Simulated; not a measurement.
# How the atoms sit in SiS₂

SiS₂ (space group Ibam, No. 72); a = 5.791 Å, b = 9.893 Å and c = 5.545 Å. The picture shows the structure after relaxing cell and atoms with r²SCAN.

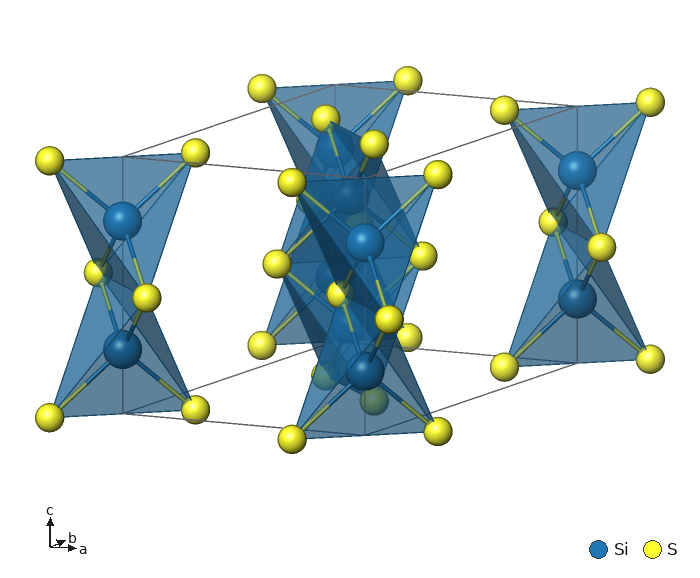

The Si atoms sit inside the shaded polyhedra. Thin lines mark the conventional cell. Atoms beyond the cell are drawn where they complete the neighbours of those inside.

Each Si has four S neighbours, 2.13 Å away, at the corners of a distorted tetrahedron. The SiS₄ tetrahedra share edges with one another. Each S is bound to two Si. The bonds drawn link the atoms into chains.

With 4 formula units in a cell of 317.6 Å³ the density is 1.93 g/cm³. The structure is taken as given: this run doesn't tell whether it is the form that the compound takes at room conditions.

Run time: 22 s on 4 threads of Arm Neoverse V1, shared host (cell relaxation, r2SCAN, SiS2, 6 atoms, k-mesh 7×7×7, cutoff 500 eV).
